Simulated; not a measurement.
# Cl2FISi: a spread of methods and bases

How do the results and run time of Cl2FISi respond when the settings are drawn wide?

Computed with an electronic-structure code, Gaussian basis. Level: the settings change from run to run.

## (1) The relaxed structure

The structure was relaxed beforehand with PBE0-D4 in a triple-zeta def2 set. I takes a core potential in def2 sets; no spin-orbit term is included.

SMILES `F[Si](Cl)(Cl)I`, 5 atoms, charge 0, spin multiplicity 1.

Atoms are counted from 1 here; the program's logs count them from 0.

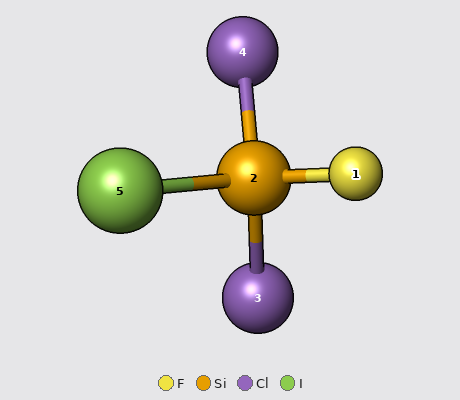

The geometry (fluorine yellow, silicon amber, chlorine purple, iodine green); atoms are numbered from 1 in the order of the file.

## (2) B97/def2-mTZVP

Set apart from the defaults: a point charge of -1.00 e beside it, high accuracy.

File in.yaml:

```yaml
crystal:
  periodic: [false, false, false]
  atoms:
    - {symbol: F, position_ang: [0.806183, -0.496719, 1.372799]}
    - {symbol: Si, position_ang: [0.023620, -0.092308, 0.062773]}
    - {symbol: Cl, position_ang: [-1.953203, -0.173406, 0.471703]}
    - {symbol: Cl, position_ang: [0.483991, -1.435968, -1.373983]}
    - {symbol: I, position_ang: [0.689309, 2.124700, -0.574792]}
basis:
  gaussian: {orbitals: def2-mTZVP, point_charges: [{charge: -1.00, position_ang: [3.950, 0.383, -0.145]}]}
hamiltonian: {xc: {name: B97}}
accuracy: high
output: {forces: true}
```

Started as:

```
dft run in.yaml --threads 4 --pin off --events-out ev --progress --plain --max-ram 10444MiB
```

What it wrote:

```text
Functional definition: B97
  name "B97"
  cite "Becke, J. Chem. Phys. 107, 8554 (1997) doi:10.1063/1.475007"
  parameter cx = 0.1943
  parameter cx0 = 0.8094
  parameter cx1 = 0.5073
  parameter cx2 = 0.7481
  parameter css0 = 0.1737
  parameter css1 = 2.3487
  parameter css2 = -2.4868
  parameter cos0 = 0.9454
  parameter cos1 = 0.7471
  parameter cos2 = -4.5961
  exchange = spin_sum(e_x_unif_s*poly(b97_u_x, cx0, cx1, cx2)) + cx*exact_x
  correlation = spin_sum(e_c_pw_same_spin*poly(b97_u_same, css0, css1, css2))
      + integral(e_c_pw_opposite_spin*poly(b97_u_opposite, cos0, cos1, cos2))
2193 factors; integrals over basis functions are off by at most 1.9e-8 eV
mean field evaluation 1: about -43739.2742 eV, gradient 3.6e1 eV
mean field evaluation 2: about -43736.2451 eV, gradient 5.9e1 eV
mean field evaluation 4: about -43741.2576 eV, gradient 1.1e0 eV
mean field evaluation 8: about -43741.3932 eV, gradient 2.1e-1 eV
mean field evaluation 16: about -43741.3933 eV, gradient 3.2e-5 eV
mean field -43741.39331725 eV, -1607.4665554277 hartree, gradient 8.1e-8 eV, S^2 0.000000; 0 other end points of the search recorded, 0 dependent functions left out
the calculation of the forces begins
reference -43741.39331914 eV, -1607.4665554971 hartree; 41, 41 occupied and 80, 80 virtual orbitals, 2193 factors
Total energy: -43741.39331914 eV, -1607.4665554971 hartree
Atom 0 at     0.806183    -0.496719     1.372799 Å, force    -0.135971    -0.199800     0.465405 eV/Å
Atom 1 at     0.023620    -0.092308     0.062773 Å, force     1.379026     0.515418    -0.237905 eV/Å
Atom 2 at    -1.953203    -0.173406     0.471703 Å, force    -0.988197    -0.128207     0.246247 eV/Å
Atom 3 at     0.483991    -1.435968    -1.373983 Å, force    -0.050322    -0.429144    -0.380609 eV/Å
Atom 4 at     0.689309     2.124700    -0.574792 Å, force     0.062301     0.194627    -0.051918 eV/Å
Dipole moment:     0.462322     0.149375    -0.109204 e Å
```

Wall time 14 s (4 threads of Intel Xeon at 2.80GHz, shared host); peak memory 0.76 GiB.

Largest force 1.491 eV/Å, dipole 2.39 D.

## (3) wB97X/def2-TZVPP

in.yaml, as its differences from that of step 2:

```diff
@@ -9,5 +9,3 @@
 basis:
-  gaussian: {orbitals: def2-mTZVP, point_charges: [{charge: -1.00, position_ang: [3.950, 0.383, -0.145]}]}
-hamiltonian: {xc: {name: B97}}
-accuracy: high
-output: {forces: true}
+  gaussian: {orbitals: def2-TZVPP}
+hamiltonian: {xc: {name: wB97X}}
```

Same command.

What it wrote:

```text
Functional definition: wB97X
  name "wB97X"
  cite "Chai & Head-Gordon, J. Chem. Phys. 128, 084106 (2008) doi:10.1063/1.2834918"
  cite "Becke, J. Chem. Phys. 107, 8554 (1997) doi:10.1063/1.475007"
  parameter omega = 0.3/bohr
  parameter cx = 0.157706
  parameter cx1 = 0.726479
  parameter cx2 = 1.04760
  parameter cx3 = -5.70635
  parameter cx4 = 13.2794
  parameter css1 = -4.33879
  parameter css2 = 18.2308
  parameter css3 = -31.7430
  parameter css4 = 17.2901
  parameter cos1 = 2.37031
  parameter cos2 = -11.3995
  parameter cos3 = 6.58405
  parameter cos4 = -3.78132
  # The coefficients of nought are those of the uniform gas.
  exchange = spin_sum(e_x_unif_sr(omega)*poly(b97_u_x, 1 - cx, cx1, cx2, cx3, cx4)) + cx*exact_x_sr(omega)
      + exact_x_lr(omega)
  correlation = spin_sum(e_c_pw_same_spin*poly(b97_u_same, 1, css1, css2, css3, css4))
      + integral(e_c_pw_opposite_spin*poly(b97_u_opposite, 1, cos1, cos2, cos3, cos4))
1456 factors; their error is unknown
232 factors; integrals over basis functions are off by at most 5.0e-5 eV
mean field evaluation 1: about -43746.9627 eV, gradient 3.6e1 eV
mean field evaluation 2: about -43746.7263 eV, gradient 4.3e1 eV
mean field evaluation 4: about -43749.1908 eV, gradient 1.2e0 eV
mean field evaluation 8: about -43749.2013 eV, gradient 3.5e-2 eV
mean field evaluation 16: about -43749.4153 eV, gradient 1.9e-4 eV
mean field -43749.41533400 eV, -1607.7613591056 hartree, gradient 2.4e-5 eV, S^2 0.000000; 0 other end points of the search recorded, 0 dependent functions left out
reference -43749.41530537 eV, -1607.7613580535 hartree; 41, 41 occupied and 166, 166 virtual orbitals, 1456 factors
Total energy: -43749.41530537 eV, -1607.7613580535 hartree
```

It took 6.5 s on 4 threads of Intel Xeon at 2.80GHz, shared host; peak memory 0.67 GiB.

## (4) wB97/x2c-TZVPPall

Options: atoms shaken by 0.03 Å.

File in.yaml:

```yaml
crystal:
  periodic: [false, false, false]
  atoms:
    - {symbol: F, position_ang: [0.775460, -0.467553, 1.449301]}
    - {symbol: Si, position_ang: [0.045839, -0.128950, 0.071452]}
    - {symbol: Cl, position_ang: [-1.891073, -0.165120, 0.451434]}
    - {symbol: Cl, position_ang: [0.463038, -1.406573, -1.387266]}
    - {symbol: I, position_ang: [0.681837, 2.183225, -0.614185]}
basis:
  gaussian: {orbitals: x2c-TZVPPall}
hamiltonian: {xc: {name: wB97}}
```

The command is unchanged.

What it wrote:

```text
Functional definition: wB97
  name "wB97"
  cite "Chai & Head-Gordon, J. Chem. Phys. 128, 084106 (2008) doi:10.1063/1.2834918"
  cite "Becke, J. Chem. Phys. 107, 8554 (1997) doi:10.1063/1.475007"
  parameter omega = 0.4/bohr
  parameter cx1 = 1.13116
  parameter cx2 = -2.74915
  parameter cx3 = 12.0900
  parameter cx4 = -5.71642
  parameter css1 = -2.55352
  parameter css2 = 11.8926
  parameter css3 = -26.9452
  parameter css4 = 17.0927
  parameter cos1 = 3.99051
  parameter cos2 = -17.0066
  parameter cos3 = 1.07292
  parameter cos4 = 8.88211
  # The coefficients of nought are those of the uniform gas.
  exchange = spin_sum(e_x_unif_sr(omega)*poly(b97_u_x, 1, cx1, cx2, cx3, cx4)) + exact_x_lr(omega)
  correlation = spin_sum(e_c_pw_same_spin*poly(b97_u_same, 1, css1, css2, css3, css4))
      + integral(e_c_pw_opposite_spin*poly(b97_u_opposite, 1, cos1, cos2, cos3, cos4))
1543 factors; their error is unknown
333 factors; integrals over basis functions are off by at most 3.5e-5 eV
mean field evaluation 1: about -229390.2704 eV, gradient 3.6e1 eV
mean field evaluation 2: about -229390.2001 eV, gradient 4.2e1 eV
mean field evaluation 4: about -229392.5697 eV, gradient 1.4e0 eV
mean field evaluation 8: about -229392.5755 eV, gradient 4.3e-2 eV
mean field evaluation 16: about -229392.5535 eV, gradient 7.2e-5 eV
mean field -229392.55351570 eV, -8430.0208538447 hartree, gradient 7.2e-5 eV, S^2 0.000000; 0 other end points of the search recorded, 0 dependent functions left out
reference -229392.55350764 eV, -8430.0208535483 hartree; 55, 55 occupied and 162, 162 virtual orbitals, 1543 factors
Total energy: -229392.55350764 eV, -8430.0208535483 hartree
Relativity: scalar
```

Wall time 6 s (4 threads of Intel Xeon at 2.80GHz, shared host); peak memory 0.52 GiB.

## (5) wB97X-V/ANO-RCC-VTZP

This run has unrestricted orbitals.

File in.yaml:

```yaml
crystal:
  periodic: [false, false, false]
  atoms:
    - {symbol: F, position_ang: [0.806183, -0.496719, 1.372799]}
    - {symbol: Si, position_ang: [0.023620, -0.092308, 0.062773]}
    - {symbol: Cl, position_ang: [-1.953203, -0.173406, 0.471703]}
    - {symbol: Cl, position_ang: [0.483991, -1.435968, -1.373983]}
    - {symbol: I, position_ang: [0.689309, 2.124700, -0.574792]}
basis:
  gaussian: {orbitals: ANO-RCC-VTZP}
magnetization: {spin_polarized: true, initial_magnetization: 0}
hamiltonian: {xc: {name: wB97X-V}}
```

Same command.

What it wrote:

```text
Functional definition: wB97X-V
  name "wB97X-V"
  cite "Mardirossian & Head-Gordon, Phys. Chem. Chem. Phys. 16, 9904 (2014) doi:10.1039/C3CP54374A"
  cite "Becke, J. Chem. Phys. 107, 8554 (1997) doi:10.1063/1.475007"
  cite "Vydrov & Van Voorhis, J. Chem. Phys. 133, 244103 (2010) doi:10.1063/1.3521275"
  parameter omega = 0.3/bohr
  parameter cx = 0.167
  parameter cx1 = 0.603
  parameter cx2 = 1.194
  parameter css0 = 0.556
  parameter css1 = -0.257
  parameter cos0 = 1.219
  parameter cos1 = -1.850
  parameter b = 6.0
  parameter c = 0.01
  exchange = spin_sum(e_x_unif_sr(omega)*poly(b97_u_x, 1 - cx, cx1, cx2)) + cx*exact_x_sr(omega) + exact_x_lr(omega)
  correlation = spin_sum(e_c_pw_same_spin*poly(b97_u_same, css0, css1))
      + integral(e_c_pw_opposite_spin*poly(b97_u_opposite, cos0, cos1)) + vv10(b, c)
1407 factors; integrals over basis functions are off by at most 7.6e-4 eV
319 factors; integrals over basis functions are off by at most 3.7e-6 eV
mean field evaluation 1: about -229355.2246 eV, gradient 2.5e1 eV
mean field evaluation 2: about -229355.0664 eV, gradient 2.9e1 eV
mean field evaluation 4: about -229357.3567 eV, gradient 7.6e-1 eV
mean field evaluation 8: about -229357.4045 eV, gradient 2.1e-2 eV
mean field evaluation 16: about -229357.4045 eV, gradient 4.5e-5 eV
mean field -229357.40446288 eV, -8428.7291499786 hartree, gradient 4.5e-5 eV, S^2 0.000000; 0 other end points of the search recorded, 0 dependent functions left out
reference -229357.40446005 eV, -8428.7291498744 hartree; 55, 55 occupied and 145, 145 virtual orbitals, 1407 factors
Total energy: -229357.40446005 eV, -8428.7291498744 hartree
Relativity: scalar
```

It took 27 s on 4 threads of Intel Xeon at 2.80GHz, shared host; peak memory 1.4 GiB.

⟨S²⟩ 0.000.

## (6) rPW86-PBE/x2c-TZVPPall

This run has the search for lower states set to light.

in.yaml, as its differences from that of step 5:

```diff
@@ -9,4 +9,5 @@
 basis:
-  gaussian: {orbitals: ANO-RCC-VTZP}
-magnetization: {spin_polarized: true, initial_magnetization: 0}
-hamiltonian: {xc: {name: wB97X-V}}
+  gaussian: {orbitals: x2c-TZVPPall}
+hamiltonian: {xc: {name: rPW86-PBE}}
+scf: {lower_state_search: light}
+output: {forces: true}
```

Launched as before.

What it wrote:

```text
Functional definition: rPW86-PBE
  name "rPW86-PBE"
  cite "Murray, Lee & Langreth, J. Chem. Theory Comput. 5, 2754 (2009) doi:10.1021/ct900365q"
  cite "Perdew, Burke & Ernzerhof, Phys. Rev. Lett. 77, 3865 (1996) doi:10.1103/PhysRevLett.77.3865"
  parent pbe
  exchange = rpw86_x
  correlation = pbe_c
1543 factors; their error is unknown
mean field evaluation 1: about -229450.0375 eV, gradient 4.1e1 eV
mean field evaluation 2: about -229440.2579 eV, gradient 9.2e1 eV
mean field evaluation 4: about -229452.5118 eV, gradient 2.5e0 eV
mean field evaluation 8: about -229452.5226 eV, gradient 1.9e-1 eV
mean field evaluation 16: about -229452.5012 eV, gradient 1.2e-4 eV
mean field -229452.50116045 eV, -8432.2238891552 hartree, gradient 1.6e-5 eV, S^2 0.000000; 0 other end points of the search recorded, 0 dependent functions left out
the calculation of the forces begins
reference -229452.50125144 eV, -8432.2238924989 hartree; 55, 55 occupied and 162, 162 virtual orbitals, 1543 factors
Total energy: -229452.50125144 eV, -8432.2238924989 hartree
Relativity: scalar
Atom 0 at     0.806183    -0.496719     1.372799 Å, force     0.476002    -0.249647     0.799283 eV/Å
Atom 1 at     0.023620    -0.092308     0.062773 Å, force    -0.197107     0.162669    -0.371538 eV/Å
Atom 2 at    -1.953203    -0.173406     0.471703 Å, force    -0.583042    -0.034509     0.130608 eV/Å
Atom 3 at     0.483991    -1.435968    -1.373983 Å, force     0.138054    -0.408074    -0.415434 eV/Å
Atom 4 at     0.689309     2.124700    -0.574792 Å, force     0.166092     0.529561    -0.142919 eV/Å
Dipole moment:    -0.023158     0.129043    -0.118860 e Å
```

Wall time 4.7 s (4 threads of Intel Xeon at 2.80GHz, shared host); peak memory 0.41 GiB.

Largest force 0.963 eV/Å, dipole 0.85 D.

## (7) r2SCAN0/def2-mTZVPP

Options: D4 dispersion.

in.yaml, as its differences from that of step 6:

```diff
@@ -9,5 +9,3 @@
 basis:
-  gaussian: {orbitals: x2c-TZVPPall}
-hamiltonian: {xc: {name: rPW86-PBE}}
-scf: {lower_state_search: light}
-output: {forces: true}
+  gaussian: {orbitals: def2-mTZVPP}
+hamiltonian: {xc: {name: r2SCAN0}, dispersion: d4}
```

Launched as before.

What it wrote:

```text
Functional definition: r2SCAN0
  name "r2SCAN0"
  cite "Bursch, Neugebauer, Ehlert & Grimme, J. Chem. Phys. 156, 134105 (2022) doi:10.1063/5.0086040"
  cite "Furness, Kaplan, Ning, Perdew & Sun, J. Phys. Chem. Lett. 11, 8208 (2020) doi:10.1021/acs.jpclett.0c02405"
  cite "Furness, Kaplan, Ning, Perdew & Sun, J. Phys. Chem. Lett. 11, 9248 (2020) doi:10.1021/acs.jpclett.0c03077"
  parent r2scan
  parameter a = 0.25
  parameter k0 = 0.174
  parameter k1 = 0.065
  parameter a1 = 4.9479
  exchange = (1 - a)*r2scan_x(k0 = k0, k1 = k1, a1 = a1) + a*exact_x
  correlation = r2scan_c
1346 factors; their error is unknown
mean field evaluation 1: about -43742.6028 eV, gradient 3.2e1 eV
mean field evaluation 2: about -43741.1135 eV, gradient 4.7e1 eV
mean field evaluation 4: about -43744.1240 eV, gradient 7.4e-1 eV
mean field evaluation 8: about -43744.5680 eV, gradient 8.0e-1 eV
mean field evaluation 16: about -43744.5684 eV, gradient 8.5e-5 eV
mean field -43744.56835132 eV, -1607.5832357776 hartree, gradient 8.9e-6 eV, S^2 0.000000; 0 other end points of the search recorded, 0 dependent functions left out
reference -43744.56835905 eV, -1607.5832360618 hartree; 41, 41 occupied and 100, 100 virtual orbitals, 1346 factors
Total energy: -43744.63489455 eV, -1607.5856811962 hartree
```

Wall time 3.1 s (4 threads of Intel Xeon at 2.80GHz, shared host); peak memory 0.38 GiB.

## (8) r2SCAN/def2-TZVPP

Set apart from the defaults: relativity set to none.

in.yaml, as its differences from that of step 7:

```diff
@@ -9,3 +9,4 @@
 basis:
-  gaussian: {orbitals: def2-mTZVPP}
-hamiltonian: {xc: {name: r2SCAN0}, dispersion: d4}
+  gaussian: {orbitals: def2-TZVPP}
+hamiltonian: {xc: {name: r2SCAN}, pseudopotentials: {relativity: none}}
+output: {forces: true}
```

Same command.

What it wrote:

```text
Functional definition: r2SCAN
  name "r2SCAN"
  cite "Furness, Kaplan, Ning, Perdew & Sun, J. Phys. Chem. Lett. 11, 8208 (2020) doi:10.1021/acs.jpclett.0c02405"
  cite "Furness, Kaplan, Ning, Perdew & Sun, J. Phys. Chem. Lett. 11, 9248 (2020) doi:10.1021/acs.jpclett.0c03077"
  parent r2scan
  parameter k0 = 0.174
  parameter k1 = 0.065
  parameter a1 = 4.9479
  exchange = r2scan_x(k0 = k0, k1 = k1, a1 = a1)
  correlation = r2scan_c
1399 factors; their error is unknown
mean field evaluation 1: about -43746.9960 eV, gradient 3.6e1 eV
mean field evaluation 2: about -43742.4660 eV, gradient 6.7e1 eV
mean field evaluation 4: about -43748.8593 eV, gradient 1.3e0 eV
mean field evaluation 8: about -43748.8224 eV, gradient 1.9e-1 eV
mean field evaluation 16: about -43748.8224 eV, gradient 2.0e-5 eV
mean field -43748.82241356 eV, -1607.7395696814 hartree, gradient 2.1e-5 eV, S^2 0.000000; 0 other end points of the search recorded, 0 dependent functions left out
the calculation of the forces begins
reference -43748.82242329 eV, -1607.7395700390 hartree; 41, 41 occupied and 166, 166 virtual orbitals, 1399 factors
Total energy: -43748.82242329 eV, -1607.7395700390 hartree
Atom 0 at     0.806183    -0.496719     1.372799 Å, force     0.037217    -0.019466     0.062402 eV/Å
Atom 1 at     0.023620    -0.092308     0.062773 Å, force    -0.014386     0.000668    -0.019432 eV/Å
Atom 2 at    -1.953203    -0.173406     0.471703 Å, force    -0.082210    -0.008960     0.027952 eV/Å
Atom 3 at     0.483991    -1.435968    -1.373983 Å, force     0.025011    -0.064515    -0.053202 eV/Å
Atom 4 at     0.689309     2.124700    -0.574792 Å, force     0.034368     0.092273    -0.017719 eV/Å
Dipole moment:    -0.025193     0.111704    -0.109687 e Å
```

Run time: 3.7 s. Hardware: 4 threads of Intel Xeon at 2.80GHz, shared host; peak memory 0.34 GiB.

Largest force 0.100 eV/Å, dipole 0.76 D.

## (9) All runs side by side

| level | charge | multiplicity | geometry | functions | energy (eV) | time |
| --- | --- | --- | --- | --- | --- | --- |
| B97/def2-mTZVP | 0 | 1 | relaxed, point charge | 121 | -43741.393 | 14 s |
| wB97X/def2-TZVPP | 0 | 1 | relaxed | 207 | -43749.415 | 6.5 s |
| wB97/x2c-TZVPPall | 0 | 1 | shaken | 217 | -229392.554 | 6 s |
| wB97X-V/ANO-RCC-VTZP | 0 | 1 | relaxed | 200 | -229357.404 | 27 s |
| rPW86-PBE/x2c-TZVPPall | 0 | 1 | relaxed | 217 | -229452.501 | 4.7 s |
| r2SCAN0/def2-mTZVPP | 0 | 1 | relaxed | 141 | -43744.635 | 3.1 s |
| r2SCAN/def2-TZVPP | 0 | 1 | relaxed | 207 | -43748.822 | 3.7 s |

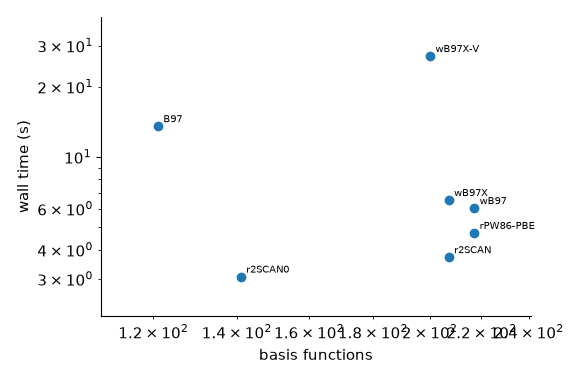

Wall time against the number of basis functions (shared host).

## (10) Outcome

| quantity | value |
| --- | --- |
| runs | 7 |
| quickest | r2SCAN0/def2-mTZVPP, 3.1 s |
| slowest | wB97X-V/ANO-RCC-VTZP, 27 s |
| spread of total energies, same state and geometry | 185707.9 eV |
| dipole, same state and geometry | 0.76 to 0.85 D |

In words: Run time spans a factor of 9, from r2SCAN0/def2-mTZVPP to wB97X-V/ANO-RCC-VTZP. The jobs differ in tasks and options as well as level. The totals spread over 185708 eV; they can't be compared across methods or bases. Some of these runs are scalar-relativistic and others not, which shifts the totals of all-electron atoms past neon by eV; core potentials, where a basis has them, take the core out of the total altogether. At the PBE0-D4/def2-TZVP geometry and in the same state, runs without warnings or point charges leave forces up to 0.96 eV/Å (rPW86-PBE/x2c-TZVPPall).
